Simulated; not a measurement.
# LiTi24O48 defect cell: relaxing the atoms

The task, for LiTi24O48 defect cell: one run (relaxing the atoms).

Computed with an electronic-structure code (DFT PBE+U, scalar-relativistic, plane waves, PAW, unless a step's input says otherwise).

## Step 1: Starting point

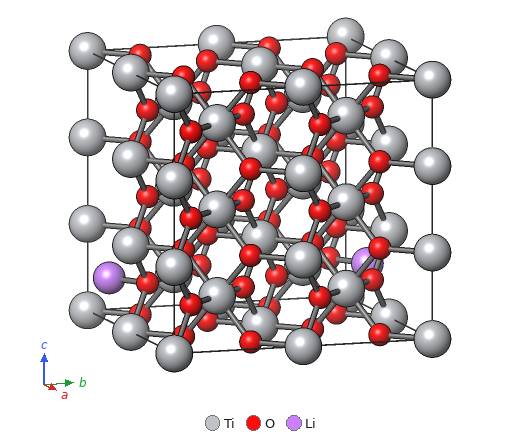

Start, viewed slightly off an axis; titanium light grey, oxygen red, lithium purple. Atoms on the faces are drawn again on the opposite ones.

The input asks for a charge of +1 e on the cell.

As a file:

```cif
data_structure
_symmetry_space_group_name_H-M 'P 1'
_symmetry_Int_Tables_number 1
_cell_length_a 9.1844
_cell_length_b 9.1844
_cell_length_c 8.8722
_cell_angle_alpha 90.000
_cell_angle_beta 90.000
_cell_angle_gamma 90.000
_cell_volume 748.40
loop_
_atom_site_label
_atom_site_type_symbol
_atom_site_fract_x
_atom_site_fract_y
_atom_site_fract_z
_atom_site_occupancy
Ti1 Ti 0.00000 0.00000 0.00000 1
Ti2 Ti 0.00000 0.00000 0.33333 1
Ti3 Ti 0.00000 0.00000 0.66667 1
Ti4 Ti 0.00000 0.50000 0.00000 1
Ti5 Ti 0.00000 0.50000 0.33333 1
Ti6 Ti 0.00000 0.50000 0.66667 1
Ti7 Ti 0.50000 0.00000 0.00000 1
Ti8 Ti 0.50000 0.00000 0.33333 1
Ti9 Ti 0.50000 0.00000 0.66667 1
Ti10 Ti 0.50000 0.50000 0.00000 1
Ti11 Ti 0.50000 0.50000 0.33333 1
Ti12 Ti 0.50000 0.50000 0.66667 1
Ti13 Ti 0.25000 0.25000 0.16667 1
Ti14 Ti 0.25000 0.25000 0.50000 1
Ti15 Ti 0.25000 0.25000 0.83333 1
Ti16 Ti 0.25000 0.75000 0.16667 1
Ti17 Ti 0.25000 0.75000 0.50000 1
Ti18 Ti 0.25000 0.75000 0.83333 1
Ti19 Ti 0.75000 0.25000 0.16667 1
Ti20 Ti 0.75000 0.25000 0.50000 1
Ti21 Ti 0.75000 0.25000 0.83333 1
Ti22 Ti 0.75000 0.75000 0.16667 1
Ti23 Ti 0.75000 0.75000 0.50000 1
Ti24 Ti 0.75000 0.75000 0.83333 1
O1 O 0.15248 0.15248 0.00000 1
O2 O 0.15248 0.15248 0.33333 1
O3 O 0.15248 0.15248 0.66667 1
O4 O 0.15248 0.65248 0.00000 1
O5 O 0.15248 0.65248 0.33333 1
O6 O 0.15248 0.65248 0.66667 1
O7 O 0.65248 0.15248 0.00000 1
O8 O 0.65248 0.15248 0.33333 1
O9 O 0.65248 0.15248 0.66667 1
O10 O 0.65248 0.65248 0.00000 1
O11 O 0.65248 0.65248 0.33333 1
O12 O 0.65248 0.65248 0.66667 1
O13 O 0.09752 0.40248 0.16667 1
O14 O 0.09752 0.40248 0.50000 1
O15 O 0.09752 0.40248 0.83333 1
O16 O 0.09752 0.90248 0.16667 1
O17 O 0.09752 0.90248 0.50000 1
O18 O 0.09752 0.90248 0.83333 1
O19 O 0.59752 0.40248 0.16667 1
O20 O 0.59752 0.40248 0.50000 1
O21 O 0.59752 0.40248 0.83333 1
O22 O 0.59752 0.90248 0.16667 1
O23 O 0.59752 0.90248 0.50000 1
O24 O 0.59752 0.90248 0.83333 1
O25 O 0.34752 0.34752 0.00000 1
O26 O 0.34752 0.34752 0.33333 1
O27 O 0.34752 0.34752 0.66667 1
O28 O 0.34752 0.84752 0.00000 1
O29 O 0.34752 0.84752 0.33333 1
O30 O 0.34752 0.84752 0.66667 1
O31 O 0.84752 0.34752 0.00000 1
O32 O 0.84752 0.34752 0.33333 1
O33 O 0.84752 0.34752 0.66667 1
O34 O 0.84752 0.84752 0.00000 1
O35 O 0.84752 0.84752 0.33333 1
O36 O 0.84752 0.84752 0.66667 1
O37 O 0.40248 0.09752 0.16667 1
O38 O 0.40248 0.09752 0.50000 1
O39 O 0.40248 0.09752 0.83333 1
O40 O 0.40248 0.59752 0.16667 1
O41 O 0.40248 0.59752 0.50000 1
O42 O 0.40248 0.59752 0.83333 1
O43 O 0.90248 0.09752 0.16667 1
O44 O 0.90248 0.09752 0.50000 1
O45 O 0.90248 0.09752 0.83333 1
O46 O 0.90248 0.59752 0.16667 1
O47 O 0.90248 0.59752 0.50000 1
O48 O 0.90248 0.59752 0.83333 1
Li1 Li 0.25000 0.00000 0.16667 1
```

The structure rests on a cell from the Crystallography Open Database, changed: Li added.

## Step 2: Relaxing the atoms: LiTi24O48 defect cell, no spin, charge +1

File input.yaml:

```yaml
crystal:
  lattice:
    - [9.1844, 0.0, 0.0]
    - [0.0, 9.1844, 0.0]
    - [0.0, 0.0, 8.8722]
  atoms:
    - { symbol: Ti, position: [0.0, 0.0, 0.0] }
    - { symbol: Ti, position: [0.0, 0.0, 0.3333333333] }
    - { symbol: Ti, position: [0.0, 0.0, 0.6666666667] }
    - { symbol: Ti, position: [0.0, 0.5, 0.0] }
    - { symbol: Ti, position: [0.0, 0.5, 0.3333333333] }
    - { symbol: Ti, position: [0.0, 0.5, 0.6666666667] }
    - { symbol: Ti, position: [0.5, 0.0, 0.0] }
    - { symbol: Ti, position: [0.5, 0.0, 0.3333333333] }
    - { symbol: Ti, position: [0.5, 0.0, 0.6666666667] }
    - { symbol: Ti, position: [0.5, 0.5, 0.0] }
    - { symbol: Ti, position: [0.5, 0.5, 0.3333333333] }
    - { symbol: Ti, position: [0.5, 0.5, 0.6666666667] }
    - { symbol: Ti, position: [0.25, 0.25, 0.1666666667] }
    - { symbol: Ti, position: [0.25, 0.25, 0.5] }
    - { symbol: Ti, position: [0.25, 0.25, 0.8333333333] }
    - { symbol: Ti, position: [0.25, 0.75, 0.1666666667] }
    - { symbol: Ti, position: [0.25, 0.75, 0.5] }
    - { symbol: Ti, position: [0.25, 0.75, 0.8333333333] }
    - { symbol: Ti, position: [0.75, 0.25, 0.1666666667] }
    - { symbol: Ti, position: [0.75, 0.25, 0.5] }
    - { symbol: Ti, position: [0.75, 0.25, 0.8333333333] }
    - { symbol: Ti, position: [0.75, 0.75, 0.1666666667] }
    - { symbol: Ti, position: [0.75, 0.75, 0.5] }
    - { symbol: Ti, position: [0.75, 0.75, 0.8333333333] }
    - { symbol: O, position: [0.15248, 0.15248, 0.0] }
    - { symbol: O, position: [0.15248, 0.15248, 0.3333333333] }
    - { symbol: O, position: [0.15248, 0.15248, 0.6666666667] }
    - { symbol: O, position: [0.15248, 0.65248, 0.0] }
    - { symbol: O, position: [0.15248, 0.65248, 0.3333333333] }
    - { symbol: O, position: [0.15248, 0.65248, 0.6666666667] }
    - { symbol: O, position: [0.65248, 0.15248, 0.0] }
    - { symbol: O, position: [0.65248, 0.15248, 0.3333333333] }
    - { symbol: O, position: [0.65248, 0.15248, 0.6666666667] }
    - { symbol: O, position: [0.65248, 0.65248, 0.0] }
    - { symbol: O, position: [0.65248, 0.65248, 0.3333333333] }
    - { symbol: O, position: [0.65248, 0.65248, 0.6666666667] }
    - { symbol: O, position: [0.09752, 0.40248, 0.1666666667] }
    - { symbol: O, position: [0.09752, 0.40248, 0.5] }
    - { symbol: O, position: [0.09752, 0.40248, 0.8333333333] }
    - { symbol: O, position: [0.09752, 0.90248, 0.1666666667] }
    - { symbol: O, position: [0.09752, 0.90248, 0.5] }
    - { symbol: O, position: [0.09752, 0.90248, 0.8333333333] }
    - { symbol: O, position: [0.59752, 0.40248, 0.1666666667] }
    - { symbol: O, position: [0.59752, 0.40248, 0.5] }
    - { symbol: O, position: [0.59752, 0.40248, 0.8333333333] }
    - { symbol: O, position: [0.59752, 0.90248, 0.1666666667] }
    - { symbol: O, position: [0.59752, 0.90248, 0.5] }
    - { symbol: O, position: [0.59752, 0.90248, 0.8333333333] }
    - { symbol: O, position: [0.34752, 0.34752, 0.0] }
    - { symbol: O, position: [0.34752, 0.34752, 0.3333333333] }
    - { symbol: O, position: [0.34752, 0.34752, 0.6666666667] }
    - { symbol: O, position: [0.34752, 0.84752, 0.0] }
    - { symbol: O, position: [0.34752, 0.84752, 0.3333333333] }
    - { symbol: O, position: [0.34752, 0.84752, 0.6666666667] }
    - { symbol: O, position: [0.84752, 0.34752, 0.0] }
    - { symbol: O, position: [0.84752, 0.34752, 0.3333333333] }
    - { symbol: O, position: [0.84752, 0.34752, 0.6666666667] }
    - { symbol: O, position: [0.84752, 0.84752, 0.0] }
    - { symbol: O, position: [0.84752, 0.84752, 0.3333333333] }
    - { symbol: O, position: [0.84752, 0.84752, 0.6666666667] }
    - { symbol: O, position: [0.40248, 0.09752, 0.1666666667] }
    - { symbol: O, position: [0.40248, 0.09752, 0.5] }
    - { symbol: O, position: [0.40248, 0.09752, 0.8333333333] }
    - { symbol: O, position: [0.40248, 0.59752, 0.1666666667] }
    - { symbol: O, position: [0.40248, 0.59752, 0.5] }
    - { symbol: O, position: [0.40248, 0.59752, 0.8333333333] }
    - { symbol: O, position: [0.90248, 0.09752, 0.1666666667] }
    - { symbol: O, position: [0.90248, 0.09752, 0.5] }
    - { symbol: O, position: [0.90248, 0.09752, 0.8333333333] }
    - { symbol: O, position: [0.90248, 0.59752, 0.1666666667] }
    - { symbol: O, position: [0.90248, 0.59752, 0.5] }
    - { symbol: O, position: [0.90248, 0.59752, 0.8333333333] }
    - { symbol: Li, position: [0.25, 0.0, 0.1666666667] }
  symmetry: { detect: false }
total_charge: 1
scf:
  occupations: { method: gaussian, width: 0.02 }
output:
  forces: true
  stress: false
  eigenvalues: true
hamiltonian:
  xc: pbe
  hubbard: { sites: [{ species: Ti, l: d, u_eff: 4.2 }] }
kpoints:
  mp_grid: { grid: [1, 1, 1] }
relax:
  f_tol: 0.02
  adjacent_minimum: "off"
  escape_saddle: false
```

Started as:

```console
dft run input.yaml --threads 8 --pin off --max-ram 16384MiB --backend cpu --events-out ev --progress --plain --runs-dir out
```

The log of the run:

```text
Warning: RAYON_NUM_THREADS=8 ignored (pool sized by the plan → 8); use --threads N
Ti: projections on atomic orbitals take those of the free atom [Ne] 3s2 3p6 3d2 4s2, of charge +0.00 (hamiltonian.pseudopotentials.projection_atoms); the dataset's partial waves leave at most 4.1e-7 of an orbital's norm unspanned inside its sphere
O: projections on atomic orbitals take those of the free atom [He] 2s2 2p4, of charge +0.00 (hamiltonian.pseudopotentials.projection_atoms); the dataset's partial waves leave at most 1.9e-8 of an orbital's norm unspanned inside its sphere
Li: projections on atomic orbitals take those of the free atom 1s2 2s1, of charge +0.00 (hamiltonian.pseudopotentials.projection_atoms); the dataset's partial waves leave at most 8.9e-11 of an orbital's norm unspanned inside its sphere
Engine: dft, x86_64-unknown-linux-gnu
Pseudopotentials: kind: paw
Pseudopotential: Ti, paw, valence charge 12, recommended cutoff 420 eV (normal), Ti.paw
Pseudopotential: O, paw, valence charge 6, recommended cutoff 420 eV (normal), O.paw
Pseudopotential: Li, paw, valence charge 3, recommended cutoff 420 eV (normal), Li.paw
Functional definition: PBE
  parameter kappa = 0.804
  parameter beta = 0.06672455060314922
  exchange = pbe_x(kappa = kappa, mu = beta*pi^2/3)
  correlation = pbe_c(beta = beta)
Crystal: 73 atoms, lattice volume = 748.398 Å³
Basis set: ecut = 420 eV, 14665 PW (Γ), exchange–correlation on 128×128×120 points (8 copies of the dense FFT grid, shifted against one another)
Bands: 362, of which v1, the nominal top of the filled ones, is band 289 counted from 1 (288 counted from 0)
Symmetry: 1 space group operations
k-points: 1
Non-local potential: Ti, projectors of the file, l = 0: 3, l = 1: 2, l = 2: 3, l = 3: 1
Non-local potential: O, projectors of the file, l = 0: 2, l = 1: 2, l = 2: 1
Non-local potential: Li, projectors of the file, l = 0: 3, l = 1: 2, l = 2: 1
PAW form: soft (Blöchl's): semilocal exchange-correlation on the pseudo side does not see the compensation charge
PAW one-centre angular grid: Ti, 590 points (default); XC on 64 Gauss nodes
PAW one-centre angular grid: O, 110 points (default); XC on 64 Gauss nodes
PAW one-centre angular grid: Li, 110 points (default); XC on 64 Gauss nodes
Initial density: superposition of atomic densities (chi_scale 0.1, normalization cell, long waves of neutral atoms scaled as one to the charged cell's electrons under a Hubbard term (reshape's long-wave potential 0.16 eV rms, cloud 2.26 Å wide))
Initial wavefunctions: pseudopotential atomic-orbital guess
Functional: x = pbe(κ = 0.804, μ = 0.2195149727645171), c = pbe(β = 0.06672455060314922)
SCF iter   1: F=—  HF=-87469.739173 eV  |F-HF|=—  |Δ(HF+E_count)|=         —  Δρ=9.97e-2  dr2=7.70e1  ethr=3.10e-3  ⟨swp⟩=5.0  Hψ=1290  notcnv=0  defer=8
preconditioner: auto → Resta (q_TF=auto, 2.613 Å⁻¹)  ε∞=7.3  [insulator: Δε(μ)=2.949 eV  Ē_g=10.606 eV  σ=0.020 eV  W_gap=1.00  n_scr=234 (ndim 8)  ℏωp=26.6 eV  f_vac=0.000  D(μ)=0.00/eV (n_scr^D=0)  ε∞_Penn≈7.3]
SCF iter   2: F=—  HF=-87459.354873 eV  |F-HF|=—  |Δ(HF+E_count)|=    1.04e1  Δρ=5.24e-2  dr2=1.32e1  ethr=3.10e-3  ⟨swp⟩=3.0  Hψ=617  notcnv=0  defer=69
SCF iter   3: F=—  HF=-87458.845591 eV  |F-HF|=—  |Δ(HF+E_count)|=   5.09e-1  Δρ=2.52e-2  dr2=3.81e0  ethr=2.29e-3  ⟨swp⟩=3.0  Hψ=445  notcnv=0  defer=69
SCF iter   4: F=—  HF=-87459.493008 eV  |F-HF|=—  |Δ(HF+E_count)|=   6.47e-1  Δρ=1.05e-2  dr2=8.98e-1  ethr=6.60e-4  ⟨swp⟩=4.0  Hψ=573  notcnv=0  defer=65
SCF iter   5: F=—  HF=-87459.500654 eV  |F-HF|=—  |Δ(HF+E_count)|=   7.65e-3  Δρ=2.67e-3  dr2=7.94e-2  ethr=1.55e-4  ⟨swp⟩=4.0  Hψ=508  notcnv=0  defer=65
SCF iter   6: F=—  HF=-87459.519101 eV  |F-HF|=—  |Δ(HF+E_count)|=   1.84e-2  Δρ=1.22e-3  dr2=1.20e-2  ethr=1.37e-5  ⟨swp⟩=2.0  Hψ=565  notcnv=0  defer=65
SCF iter   7: F=—  HF=-87459.526765 eV  |F-HF|=—  |Δ(HF+E_count)|=   7.66e-3  Δρ=6.56e-4  dr2=2.80e-3  ethr=2.07e-6  ⟨swp⟩=2.0  Hψ=496  notcnv=0  defer=65
[... 137 lines left out ...]
    - { symbol: Ti, position: [0.7526789278771995, 0.2529904834226052, 0.831508080692807] }
    - { symbol: Ti, position: [0.7535468436402812, 0.7525679206231058, 0.16666667753397726] }
    - { symbol: Ti, position: [0.7473210295174605, 0.7470095725821718, 0.5018252399683193] }
    - { symbol: Ti, position: [0.7473210447074439, 0.7470095514453324, 0.8315080653151646] }
    - { symbol: O, position: [0.16044198729881431, 0.14475051163157657, 0.009924352312058049] }
    - { symbol: O, position: [0.16044224491986192, 0.1447503187835848, 0.32340902973534247] }
    - { symbol: O, position: [0.1533335192275402, 0.14847324116761013, 0.6666666738116335] }
    - { symbol: O, position: [0.15296931352318952, 0.64834988581463, -0.005979603157718146] }
    - { symbol: O, position: [0.15296934153053612, 0.6483498734719493, 0.3393129058930526] }
    - { symbol: O, position: [0.15562002894728635, 0.6527609593522925, 0.6666666539030505] }
    - { symbol: O, position: [0.6557224054023936, 0.15013653605047053, -0.002668052609344041] }
    - { symbol: O, position: [0.6557223697981152, 0.15013654274798116, 0.33600137503711386] }
    - { symbol: O, position: [0.6548913065733105, 0.15125056925093283, 0.6666666504290896] }
    - { symbol: O, position: [0.6544421775863157, 0.6500878677258488, 0.001985019021492155] }
    - { symbol: O, position: [0.6544421701120099, 0.6500878713346809, 0.3313483078040112] }
    - { symbol: O, position: [0.6521257444899546, 0.6500263536244032, 0.666666658392071] }
    - { symbol: O, position: [0.09858229061216478, 0.40629535734885197, 0.1666666660810202] }
    - { symbol: O, position: [0.09485047004825654, 0.3972862626821435, 0.4984752612230343] }
    - { symbol: O, position: [0.09485047874129336, 0.3972862897410615, 0.8348580629574851] }
    - { symbol: O, position: [0.08641481206103678, 0.8925125906991048, 0.16666668504955442] }
    - { symbol: O, position: [0.09611502523656457, 0.901922329273658, 0.4995990029650024] }
    - { symbol: O, position: [0.09611504309163087, 0.9019223689268163, 0.8337343532952637] }
    - { symbol: O, position: [0.5949744349847154, 0.3985945351972392, 0.16666666179599415] }
    - { symbol: O, position: [0.5967184111946146, 0.4016505625502851, 0.501634200709562] }
    - { symbol: O, position: [0.5967184094895717, 0.4016505623102642, 0.8316991238502691] }
    - { symbol: O, position: [0.5980446292617871, 0.9004622672747713, 0.16666668953986014] }
    - { symbol: O, position: [0.5949841810323065, 0.8988095446535205, 0.5002439777763678] }
    - { symbol: O, position: [0.5949842443614658, 0.8988095603836069, 0.8330893201196861] }
    - { symbol: O, position: [0.3470306800436753, 0.35165005434157387, -0.005979483462910141] }
    - { symbol: O, position: [0.34703065326861965, 0.35165007184498037, 0.33931279014117177] }
    - { symbol: O, position: [0.34438001648489563, 0.3472390343267095, 0.666666660659332] }
    - { symbol: O, position: [0.33955807584338926, 0.8552493576247958, 0.009924447444805513] }
    - { symbol: O, position: [0.3395578192531124, 0.855249561178629, 0.32340893840049284] }
    - { symbol: O, position: [0.3466665636098799, 0.85152674074906, 0.6666666727500329] }
    - { symbol: O, position: [0.8455578535498779, 0.3499121001184211, 0.0019850318444871212] }
    - { symbol: O, position: [0.8455578637981583, 0.3499120939434645, 0.3313482916973269] }
    - { symbol: O, position: [0.8478742415971584, 0.34997366157207405, 0.6666666561356779] }
    - { symbol: O, position: [0.8442775538925441, 0.8498635048548507, -0.002668048506338257] }
    - { symbol: O, position: [0.8442775765813665, 0.8498635094761794, 0.3360013719814909] }
    - { symbol: O, position: [0.8451087565362462, 0.8487493805697546, 0.6666666497505336] }
    - { symbol: O, position: [0.41358521729963527, 0.10748733886742395, 0.1666666810961261] }
    - { symbol: O, position: [0.4038849741166566, 0.09807766567947068, 0.4995990168289381] }
    - { symbol: O, position: [0.4038849585904206, 0.09807762113310868, 0.833734339271802] }
    - { symbol: O, position: [0.4014177068620459, 0.5937047077363, 0.1666666679033317] }
    - { symbol: O, position: [0.40514949719311305, 0.6027137313566882, 0.49847527826399] }
    - { symbol: O, position: [0.4051494864055611, 0.6027137045143444, 0.8348580467572446] }
    - { symbol: O, position: [0.9019555092078434, 0.09953784002256039, 0.1666666865825201] }
    - { symbol: O, position: [0.9050158097818847, 0.10119044696580387, 0.5002439466421905] }
    - { symbol: O, position: [0.9050157454054116, 0.1011904301166845, 0.8330893518732783] }
    - { symbol: O, position: [0.9050256648191576, 0.6014056445914123, 0.16666666500175614] }
    - { symbol: O, position: [0.9032815668242924, 0.5983494606248633, 0.501634213594257] }
    - { symbol: O, position: [0.9032815710344348, 0.5983494600319924, 0.8316991025130435] }
    - { symbol: Li, position: [0.2500001641909215, -2.437629289046502e-7, 0.16666694149940317] }
```

Wall time 59 s (8 threads of Intel Xeon Platinum 8259CL at 2.50GHz (Skylake/Cascade Lake), shared host); peak memory 1.3 GiB.

The steps of the relaxation:

| step | E - E(step 1) (eV/cell) | largest force component (eV/Å) |
| --- | --- | --- |
| 1 | 0.0000 | 3.7432 |
| 2 | -0.8909 | 1.5899 |
| 3 | -1.1775 | 0.3631 |
| 4 | -1.2323 | 0.2900 |
| 5 | -1.2541 | 0.1764 |
| 6 | -1.2643 | 0.0860 |
| 7 | -1.2668 | 0.0163 |
| 8 | -1.2668 | 0.0163 |

Step 1 is the start.

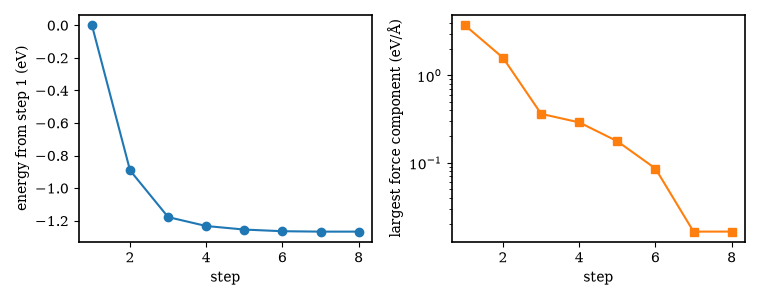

Energy and largest force along the relaxation.

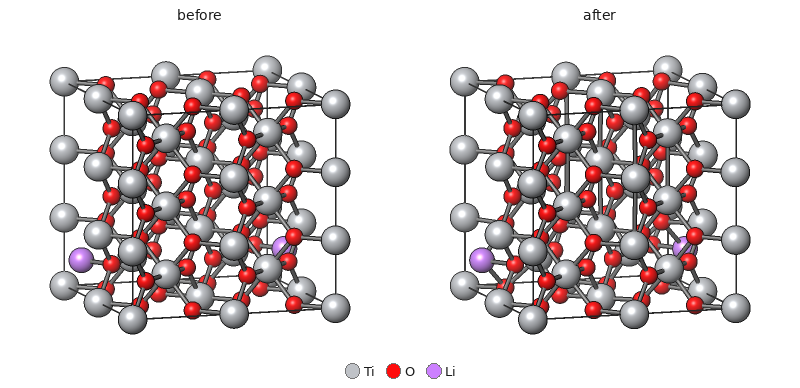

The structure before (left) and after (right) the relaxation, drawn at the same scale.

## Step 3: The runs side by side

| step | energy (eV) | gap on the mesh (eV) | time |
| --- | --- | --- | --- |
| 2 | -87460.795 | 2.38 | 59 s |

In words: The values hold for the settings typed; their convergence was not tested in this session.
